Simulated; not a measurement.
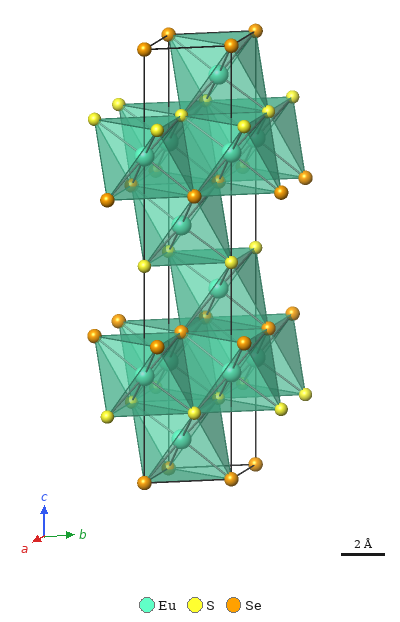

Figure 1. The structure (polyhedral view of the cell 3 times as large as that of the calculation, set on its symmetry axes, seen slightly off an axis; polyhedra are completed across the faces of the cell). An atom can appear more than once, as a periodic image.

## Single-point calculation of Eu2SeS

The run: single-point calculation of Eu2SeS (R-3m, 4 atoms in the cell). Method and program: DFT PBEsol+U, scalar-relativistic, plane waves, PAW, Ueff = 6 eV on Eu f, spin-polarised.

The structure derives from a Materials Project entry.

## The input
```yaml
crystal:
  lattice:
    - [2.13156226, 1.23065804, 6.97052833]
    - [-2.13156226, 1.23065804, 6.97052833]
    - [0.0, -2.46131608, 6.97052833]
  atoms:
    - { symbol: Eu, position: [0.75329722, 0.75329722, 0.75329722], spin: 7.0 }
    - { symbol: Eu, position: [0.24670278, 0.24670278, 0.24670278], spin: 7.0 }
    - { symbol: S, position: [0.5, 0.5, 0.5] }
    - { symbol: Se, position: [0.0, 0.0, 0.0] }
basis:
  ecutwfc: 420
kpoints:
  mp_grid: { grid: [6, 6, 6] }
hamiltonian:
  xc: pbesol
  hubbard: { sites: [{ species: Eu, l: f, u_eff: 6.0 }] }
scf:
  occupations: { method: gaussian, width: 0.1 }
  lower_state_search: "off"
output:
  forces: true
  stress: true
  eigenvalues: true
  populations: true
  hubbard: { sites: [{ species: Eu, l: f }] }
magnetization:
  spin_polarized: true
```

Run as:
```bash
dft run input.yaml --threads 8 --pin off --max-ram 14336MiB --backend cpu --events-out ev --progress --plain --runs-dir out
```

## Output
```
basis.fft_grid_basis auto: the FFT boxes are laid along the combinations [[1, 0, -1], [0, 1, -1], [0, 0, 1]] of the cell's own vectors, 4.263, 4.263 and 7.392 Å long. The dense box has 30×30×50 points. Along the cell's own vectors, as sized, it would have 50×50×50, 2.78 times as many. Of the 12 symmetry operations that the crystal satisfies within crystal.symmetry.tolerance (time reversal apart; of a slab, those that keep its plane) the dense box along the cell's own vectors carries 12, and the one as laid loses 8 of those. basis.fft_grid_basis: typed keeps the cell's own vectors: state it where this run's energies or levels are differenced outside the engine with another run's, or held beside a run that keeps those vectors.
Eu: projections on atomic orbitals take those of the free atom [Kr 4d10] 4f7 5s2 5p6 5d0 6s2, of charge +0.00 (hamiltonian.pseudopotentials.projection_atoms); the dataset's partial waves leave at most 1.0e-3 of an orbital's norm unspanned inside its sphere
S: projections on atomic orbitals take those of the free atom [Ne] 3s2 3p4, of charge +0.00 (hamiltonian.pseudopotentials.projection_atoms); the dataset's partial waves leave at most 1.6e-7 of an orbital's norm unspanned inside its sphere
Se: projections on atomic orbitals take those of the free atom [Ar] 3d10 4s2 4p4, of charge +0.00 (hamiltonian.pseudopotentials.projection_atoms); the dataset's partial waves leave at most 2.3e-6 of an orbital's norm unspanned inside its sphere
Engine: dft, aarch64-unknown-linux-gnu
Pseudopotentials: kind: paw
Pseudopotential: Eu, paw, valence charge 17, recommended cutoff 420 eV (normal), Eu.paw
Pseudopotential: S, paw, valence charge 6, recommended cutoff 420 eV (normal), S.paw
Pseudopotential: Se, paw, valence charge 16, recommended cutoff 420 eV (normal), Se.paw
Functional definition: PBEsol
  exchange = pbesol_x
  correlation = pbesol_c
Crystal: 4 atoms, lattice volume = 109.712 Å³
Basis set: ecut = 420 eV, 2135 PW (Γ), FFT grids on a1−a3, a2−a3, a3, exchange–correlation on 60×60×100 points (8 copies of the dense FFT grid, shifted against one another)
Bands: 42, of which v1, the nominal top of the filled ones, is band 28 counted from 1 (27 counted from 0)
Symmetry: 12 space group operations
Space group: R-3m (ITA 166), of the structure as read, at distance tolerance 4.8e-5 Å
Magnetic group: BNS 166.97 (UNI 1327), of the structure as read, at distance tolerance 4.8e-5 Å
k-points: 32 of 216
Non-local potential: Eu, projectors of the file, l = 0: 3, l = 1: 2, l = 2: 2, l = 3: 3
Non-local potential: S, projectors of the file, l = 0: 2, l = 1: 2, l = 2: 2
Non-local potential: Se, projectors of the file, l = 0: 2, l = 1: 2, l = 2: 3, l = 3: 1
PAW form: soft (Blöchl's): semilocal exchange-correlation on the pseudo side does not see the compensation charge
PAW frozen core: Eu, regenerated for the run's functional, and the local potential with it (the file was generated under x = pbe(κ = 0.804, μ = 0.2195149727645171), c = pbe(β = 0.06672455060314922))
PAW frozen core: S, regenerated for the run's functional, and the local potential with it (the file was generated under x = pbe(κ = 0.804, μ = 0.2195149727645171), c = pbe(β = 0.06672455060314922))
PAW frozen core: Se, regenerated for the run's functional, and the local potential with it (the file was generated under x = pbe(κ = 0.804, μ = 0.2195149727645171), c = pbe(β = 0.06672455060314922))
PAW one-centre angular grid: Eu, 590 points (default); XC on 64 Gauss nodes
PAW one-centre angular grid: S, 110 points (default); XC on 64 Gauss nodes
PAW one-centre angular grid: Se, 590 points (default); XC on 64 Gauss nodes
Initial density: superposition of atomic densities (chi_scale 0.1, normalization cell)
Starting moments: Σ|m| = 14 μB on 2 of 4 sites
Initial wavefunctions: pseudopotential atomic-orbital guess
Functional: x = pbesol(κ = 0.804, μ = 0.12345679012345678), c = pbesol(β = 0.046)
SCF iter   1: F=—  HF=-23642.221362 eV  |F-HF|=—  |Δ(HF+E_count)|=         —  Δρ=2.77e-1 (↑2.77e-1 ↓2.09e-1)  dr2=5.36e0  dr2_m=5.91e1  M=14.000 μB ∫|m|=14.567 μB  β_m=1.00  ethr=3.10e-3  ⟨swp⟩=5.8  Hψ=10336  notcnv=0  defer=2
preconditioner: auto → Resta (q_TF=auto, 2.439 Å⁻¹)  ε∞=4.1  [insulator: Δε(μ)=1.090 eV  Ē_g=13.032 eV  σ=0.100 eV  W_gap=1.00  n_scr=28 (ndim 8)  ℏωp=23.0 eV  f_vac=0.000  D(μ)=0.00/eV (n_scr^D=0)  ε∞_Penn≈4.1]
spin=Collinear: Resta preconditioning applied to the charge; magnetization (m = ρ↑ − ρ↓) channel mixes plain (no charge-response kernel on spin).
SCF iter   2: F=—  HF=-23628.911948 eV  |F-HF|=—  |Δ(HF+E_count)|=    1.33e1  Δρ=4.71e-2 (↑4.71e-2 ↓2.07e-2)  dr2=1.35e0  dr2_m=1.02e0  M=14.000 μB ∫|m|=14.381 μB  β_m=1.00  ethr=3.10e-3  ⟨swp⟩=4.2  Hψ=6843  notcnv=0  defer=230
SCF iter   3: F=—  HF=-23634.153333 eV  |F-HF|=—  |Δ(HF+E_count)|=    5.24e0  Δρ=9.44e-3 (↑9.44e-3 ↓5.51e-3)  dr2=2.33e-1  dr2_m=1.35e-2  M=14.000 μB ∫|m|=14.312 μB  β_m=1.00  ethr=2.40e-3  ⟨swp⟩=5.8  Hψ=7469  notcnv=0  defer=227
SCF iter   4: F=—  HF=-23639.735409 eV  |F-HF|=—  |Δ(HF+E_count)|=    5.58e0  Δρ=5.62e-3 (↑5.62e-3 ↓3.92e-3)  dr2=2.15e-2  dr2_m=1.79e-2  M=14.000 μB ∫|m|=14.303 μB  β_m=0.30  ethr=4.16e-4  ⟨swp⟩=4.3  Hψ=5612  notcnv=0  defer=232
SCF iter   5: F=—  HF=-23643.251555 eV  |F-HF|=—  |Δ(HF+E_count)|=    3.52e0  Δρ=5.63e-3 (↑2.43e-3 ↓5.63e-3)  dr2=1.19e-2  dr2_m=1.56e-2  M=14.000 μB ∫|m|=14.293 μB  β_m=0.30  ethr=3.84e-5  ⟨swp⟩=3.2  Hψ=5429  notcnv=0  defer=230
Mixer restart at iter 5: flushing history
spin-set hold released at iteration 5 (site moments contracting): the magnetisation degrees of freedom join the quasi-Newton model from the next iteration; the mixer history was flushed
SCF iter   6: F=—  HF=-23644.590637 eV  |F-HF|=—  |Δ(HF+E_count)|=    1.34e0  Δρ=5.59e-3 (↑3.58e-3 ↓5.59e-3)  dr2=4.26e-3  dr2_m=2.08e-2  M=14.000 μB ∫|m|=14.285 μB  β_m=0.62  ethr=2.13e-5  ⟨swp⟩=3.9  Hψ=5269  notcnv=0  defer=229
SCF iter   7: F=—  HF=-23645.899794 eV  |F-HF|=—  |Δ(HF+E_count)|=    1.31e0  Δρ=1.77e-3 (↑1.55e-3 ↓1.77e-3)  dr2=1.70e-4  dr2_m=2.76e-3  M=14.000 μB ∫|m|=14.279 μB  β_m=0.70  ethr=7.60e-6  ⟨swp⟩=4.8  Hψ=6397  notcnv=0  defer=234
SCF iter   8: F=—  HF=-23645.905215 eV  |F-HF|=—  |Δ(HF+E_count)|=   5.42e-3  Δρ=1.43e-3 (↑1.43e-3 ↓3.99e-4)  dr2=9.54e-4  dr2_m=8.25e-4  M=14.000 μB ∫|m|=14.280 μB  β_m=0.69  ethr=3.04e-7  ⟨swp⟩=3.7  Hψ=5812  notcnv=0  defer=239
SCF iter   9: F=—  HF=-23645.904975 eV  |F-HF|=—  |Δ(HF+E_count)|=   2.41e-4  Δρ=1.88e-4 (↑1.66e-4 ↓1.88e-4)  dr2=9.24e-5  dr2_m=5.27e-6  M=14.000 μB ∫|m|=14.283 μB  β_m=0.62  ethr=3.04e-7  ⟨swp⟩=2.8  Hψ=4685  notcnv=0  defer=236
SCF iter  10: F=—  HF=-23645.904939 eV  |F-HF|=—  |Δ(HF+E_count)|=   3.56e-5  Δρ=5.31e-5 (↑4.16e-5 ↓5.31e-5)  dr2=6.55e-6  dr2_m=4.71e-7  M=14.000 μB ∫|m|=14.283 μB  β_m=0.81  ethr=1.65e-7  ⟨swp⟩=1.5  Hψ=3587  notcnv=0  defer=236
SCF iter  11: F=—  HF=-23645.904940 eV  |F-HF|=—  |Δ(HF+E_count)|=   8.25e-7  Δρ=9.59e-6 (↑7.81e-6 ↓9.59e-6)  dr2=3.28e-7  dr2_m=2.30e-8  M=14.000 μB ∫|m|=14.283 μB  β_m=0.74  ethr=1.17e-8  ⟨swp⟩=2.1  Hψ=3931  notcnv=0  defer=236
iter 12 met the thresholds in force, and the SCF goes on: an eigenvalue changes by 0.58 meV, over its tolerance of 0.50 meV (output.eigenvalues, Limitations)
SCF iter  12: F=-23645.904940 eV  HF=-23645.904940 eV  |F-HF|=1.90e-8  |Δ(HF+E_count)|=   1.50e-8  Δρ=3.41e-6 (↑3.41e-6 ↓2.66e-6)  dr2=2.68e-8  dr2_m=2.46e-9  M=14.000 μB ∫|m|=14.283 μB  β_m=0.79  ethr=1.79e-10  ⟨swp⟩=16.4  Hψ=17098  notcnv=0
SCF iter  13: F=-23645.904940 eV  HF=-23645.904940 eV  |F-HF|=4.98e-9  |Δ(HF+E_count)|=   2.09e-8  Δρ=1.28e-6 (↑8.93e-7 ↓1.28e-6)  dr2=5.68e-9  dr2_m=2.12e-10  M=14.000 μB ∫|m|=14.283 μB  ethr=4.78e-11  ⟨swp⟩=2.6  Hψ=8484  notcnv=0
SCF 1 converged in 13 iterations: F = -23645.904940 eV  dr2 = 5.68e-9
  greatest PAW one-centre occupation: 1.000 electrons in one spin orbital (limit 2), on the Eu atom at site 1 (counted from 0), in its partial waves of l = 0
```

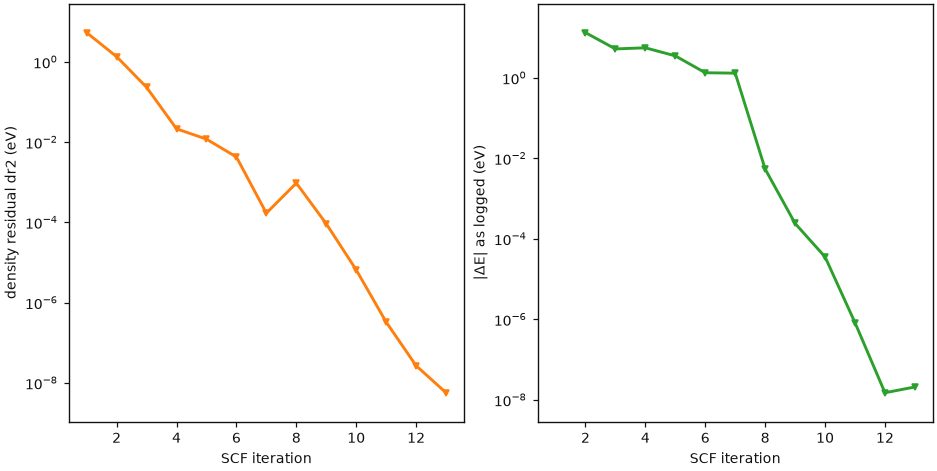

Figure 2. Convergence of the self-consistent field: density residual dr2 and size of the energy change against the SCF iteration. The residual comes down, with one marked jump up, by a factor of about 6, at step 8.

```
SCF converged after 13 iterations
an eigenvalue changed by more than its tolerance at an iteration that met the thresholds in force, so the SCF went on 1 time: the last check found none over its tolerance
Magnetization: 14.0000 μB (35.0000 up, 21.0000 down)
Absolute magnetization: 14.2787 μB (∫|ρ↑−ρ↓|, with the PAW one-centre terms)
Spin contamination: 0.0188 ħ² per cell (⟨S²⟩ above its minimum at these occupations)
Per-site moments (μB) at R_I (Å): [(6.860534598529747, 1.2277879572175388), (6.860534598529749, 1.2277879572175388), (-0.06749263236815832, 1.2277879572175388), (-0.06543460790220015, 1.2606520243241748)]
Free energy (F): -23645.904940 eV
Harris-Foulkes:  -23645.904940 eV  (|F-HF|=4.98e-9)
Internal energy: -23645.904939 eV  (E = F + TS)
E sigma→0 (E₀):  -23645.904939 eV
Entropy (-TS):   -0.000001 eV (-0.000 meV/atom)
Fermi energy:    9.593392 eV
--- Per-component energies (eV) ---
  E_band       = -396.788774
  E_kinetic    = 929.056453
  E_local      = -6716.158130  (includes V_loc(G=0)·N_el)
  E_nonlocal   = 400.645971
  E_hartree    = 2933.580572
  E_xc         = -551.698751
  E_vxc        = -590.801424  (∫ρ·V_xc dr)
  E_hubbard    = 0.261467  (on-site DFT+U / exact-exchange correction)
  E_vhub       = -41.372796  (the Hubbard potential's part of the band-sum identity)
  E_paw        = -15034.188327  (= ΣΔE_a)
  E_vpaw       = -245.318525  (= ΣTr[D̂ρ^β])
  E_aug_tail   = -0.000604  (compensation charges beyond the density's cutoff)
  E_ewald      = -5609.647652
  E_core_change = 2.244062  (= ΣΔE_core)
  E_smearing   = -0.000001  (= −TS)
  E_closure    = 0.000000  (closes the sum)
  Σ components = -23645.904940   (vs F -23645.904940, Δ=0.00e0)
--- Forces (eV/Å), atoms counted from 1 ---
  atom   1  Eu     0.00000000    -0.00000000    -0.05097122
  atom   2  Eu     0.00000000     0.00000000     0.05097122
  atom   3  S      0.00000000     0.00000000     0.00000000
  atom   4  Se     0.00000000     0.00000000    -0.00000000
  max |Σ_I F_I| component: 6.94e-18 eV/Å
--- Stress (GPa, compression-positive) ---
       -1.021227       0.000000       0.000000
        0.000000      -1.021227       0.000000
        0.000000       0.000000      -1.041504
  P = ⅓ Tr σ = -1.0280 GPa (-10.280 kbar)
--- Band table (eV; the first three rows and the last of 64) ---
  k-point 0 ↑: bands = ["-37.2604", "-37.2604", "-37.2572", "-37.2522", "-37.2522", "-30.3185", "-30.3061", "-9.4637", "-9.1504", "-9.1504", "-9.1272", "-9.1266", "-9.1266", "-2.9513", "-2.1153", "5.2876", "6.7975", "6.7975", "7.2657", "7.3721", "7.3721", "8.0005", "8.0300", "8.0515", "8.0515", "8.1621", "8.1621", "8.1974", "8.1976", "8.1976", "8.2028", "8.2053", "9.3123", "9.3441", "9.3441", "11.3458", "11.7503", "11.7503", "11.7708", "12.6438", "12.6438", "13.4620"]
  k-point 1 ↑: bands = ["-37.2604", "-37.2604", "-37.2572", "-37.2522", "-37.2521", "-30.3157", "-30.3053", "-9.4222", "-9.2020", "-9.1954", "-9.1612", "-9.1385", "-9.1343", "-2.7784", "-2.1913", "5.5993", "6.6314", "6.8164", "7.0400", "7.2309", "7.3532", "8.0204", "8.0625", "8.0750", "8.0757", "8.1586", "8.1653", "8.1666", "8.1759", "8.1895", "8.2073", "8.2378", "8.6178", "8.9532", "9.0211", "11.5288", "12.0597", "12.4519", "12.5513", "13.0521", "13.0608", "13.5583"]
  k-point 2 ↑: bands = ["-37.2605", "-37.2604", "-37.2572", "-37.2522", "-37.2521", "-30.3097", "-30.3039", "-9.3494", "-9.3113", "-9.2919", "-9.1826", "-9.1627", "-9.1627", "-2.4964", "-2.2725", "5.9813", "6.1548", "6.8439", "6.8496", "7.0855", "7.2994", "8.0654", "8.0856", "8.0999", "8.1075", "8.1177", "8.1242", "8.1548", "8.1651", "8.1708", "8.1914", "8.2412", "8.3314", "8.4983", "8.6349", "11.2908", "12.2182", "13.2456", "13.7038", "13.7060", "14.0755", "14.1621"]
  k-point 31 ↓: bands = ["-37.2731", "-37.2731", "-37.2701", "-37.2648", "-37.2648", "-27.2101", "-27.2045", "-7.1258", "-7.0647", "-6.8170", "-6.8170", "-6.8045", "-6.8045", "-2.5162", "-2.3423", "6.4890", "6.7112", "7.2499", "7.2499", "7.8594", "7.8594", "12.4580", "12.5308", "13.2505", "13.2505", "13.6013", "13.6013", "14.0284", "14.3406", "15.1380", "15.1380", "15.2177", "15.2177", "18.2960", "18.3705", "18.6654", "18.6654", "18.7408", "18.7446", "18.7446", "18.7644", "18.8771"]
Occupation matrices written to [file]
--- Löwdin populations: 4 sites ---
  site symbol       q [e]    m [muB]
     0     Eu     16.7259     7.0847
     1     Eu     16.7259     7.0847
     2      S      6.2598    -0.0920
     3     Se     16.2294    -0.0903
  spilling = 0.001055 (of n_electrons = 56.000000)
--- Occupation matrices: 2 shells (run DFT+U table (all-electron-ortho-atomic); ε = 1.39e-4) ---
  Eu0 f_4F: site group C3v (3m)
  Eu0 f_4F up     Tr n = 6.9694  λ = 0.994 0.994 0.994 0.997 0.997 0.997 0.997  [y(3x2-y2) 0.56 (T1u 1.00) A1(1.00) | 2× z(x2-y2) 0.42 (T1u 1.00) E(1.00) | 4× x(x2-3y2) 0.25 (T2u 0.75) E(0.50)]
  Eu0 f_4F dn     Tr n = 0.0132  λ = 0.000 0.001 0.001 0.001 0.003 0.003 0.003  [z3 0.56 (A2u 1.00) A1(1.00) | 3× x(x2-3y2) 0.33 (T2u 1.00) E(0.67) | 3× z(x2-y2) 0.28 (T1u 1.00) E(0.67)]
  Eu1 f_4F: site group C3v (3m)
  Eu1 f_4F up     Tr n = 6.9694  λ = 0.994 0.994 0.994 0.997 0.997 0.997 0.997  [y(3x2-y2) 0.56 (T1u 1.00) A1(1.00) | 2× z(x2-y2) 0.42 (T1u 1.00) E(1.00) | 4× x(x2-3y2) 0.25 (T2u 0.75) E(0.50)]
  Eu1 f_4F dn     Tr n = 0.0132  λ = 0.000 0.001 0.001 0.001 0.003 0.003 0.003  [z3 0.56 (A2u 1.00) A1(1.00) | 3× x(x2-3y2) 0.33 (T2u 1.00) E(0.67) | 3× z(x2-y2) 0.28 (T1u 1.00) E(0.67)]
  Tr n, λ and their labels are of the run-group-symmetrised matrices; stabiliser: 12 of 24 elements of G0×{1,Θ} (closed), max defect 3.3e-15 at τ = 2.9e-5
```

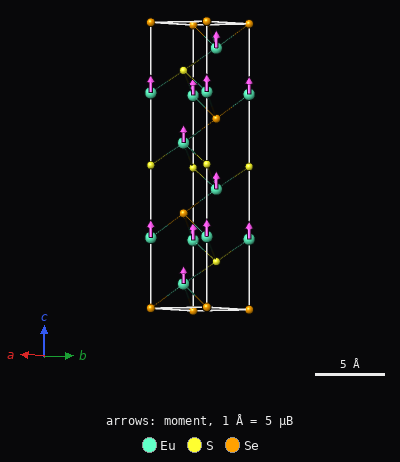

Figure 3. Magnetic moments of the sites as pink arrows (ball-and-stick view of the cell 3 times as large as that of the calculation, set on its symmetry axes, seen at an oblique angle); small moments hardly show. The run is collinear, so the axis drawn is arbitrary. Site moments: Eu1, Eu2 (6.86 μB); S3 (−0.07 μB); Se4 (−0.07 μB). They are counted near the atoms and needn't add up to the moment of the cell. Atoms are counted from 1 in the order of the input.

## Results in brief

- outcome: converged
- space group (tolerance 0.01 Å): R-3m (166)
- electrons treated: 56
- free energy: −23645.9049 eV
- Fermi energy: 9.593 eV
- gap on the k-point mesh: 0.50 eV
- net moment of the cell: 14.00 μB
- integrated absolute moment: 14.28 μB
- pressure: −1.03 GPa
- largest force (length of the vector): 0.051 eV/Å
- hardware: 8 threads of Arm Neoverse V2, 24 GiB of memory available, shared host
- wall time: 5.5 s (CPU time 37 s)
- peak memory: 0.84 GiB

The electronic state found may not be the lowest one. DFT+U on an f shell has many self-consistent states, and spin–orbit coupling is left out here.
